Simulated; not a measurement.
Sc2C (slab)

```xyz
6
Lattice="3.2842 0.0000 0.0000 -1.6421 2.8442 0.0000 0.0000 0.0000 22.3757" Properties=species:S:1:pos:R:3 pbc="T T T"
Sc    0.0000    1.8961    4.5000
C     0.0000    0.0000    5.7190
Sc    1.6421    0.9481    6.9378
Sc    0.0000    1.8961   11.2378
C     0.0000    0.0000   12.4568
Sc    1.6421    0.9481   13.6758
```

Not relaxed (largest force 0.4 eV/Å).

Theory: DFT PBE+D3(BJ), scalar-relativistic, plane waves, PAW.

In a PAW calculation such maps are meaningful between the atoms, not at the nuclei.

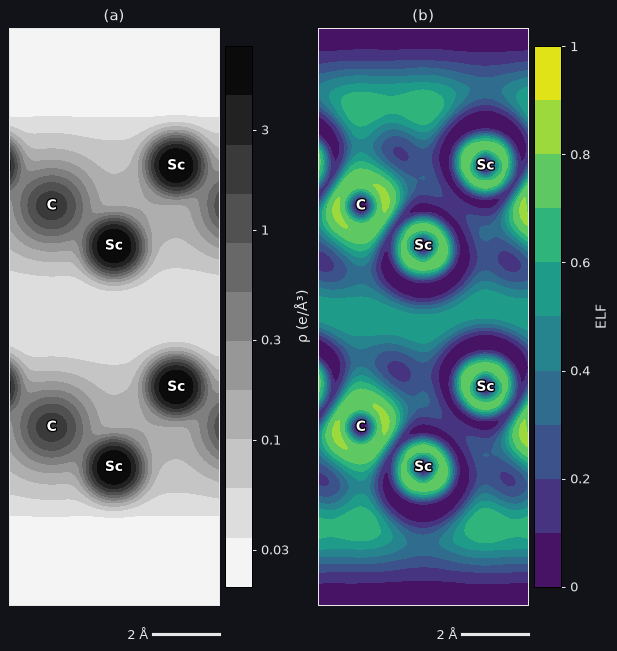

Figure 1. (a) valence electron density; (b) ELF on the (110) plane of the calculation cell, a cut from vacuum to vacuum.

> What do the fields say about this system?

- The plane passes through Sc and C nuclei.
- Sc–C (2.25 Å): ρ is about 0.43 e/Å³ halfway; the ELF peaks at about 0.80 in the valence shell of C, 0.7 Å from its nucleus, and is about 0.25 at the midpoint.
- The density dies away to nearly zero in the vacuum.
- The features right at Sc lie inside the PAW spheres, where the map follows smoothed inner orbitals and isn't to be read closely.

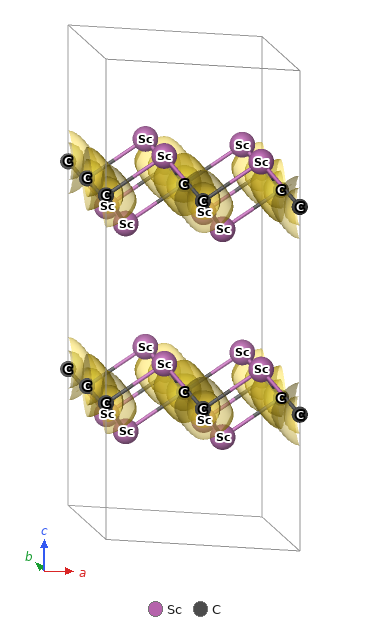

Figure 2. Isosurface of the ELF at 0.75 (yellow), seen slightly off an axis. Core shells and regions of very low density are left out. Sticks mark near contacts.

> Describe the localisation domains.

The ELF exceeds this value in two regions wrapped around C (the valence shell of each), counted in one cell of 6 atoms. Counts are for one cell; the picture repeats the cell along the surface.

> Does the calculation give a band gap?

It is metallic or semimetallic at this level of theory: no gap opens.

Cost: the PBE+D3(BJ) single point behind this (6 atoms in its input) took 12 s on one thread of Arm Neoverse V2, with a peak memory of 0.42 GiB. The command was `dft run input.yaml --threads 1 --pin off --max-ram 3072MiB --backend cpu --events-out ev --progress --plain --runs-dir out`. The host was shared, and the program was a development build.
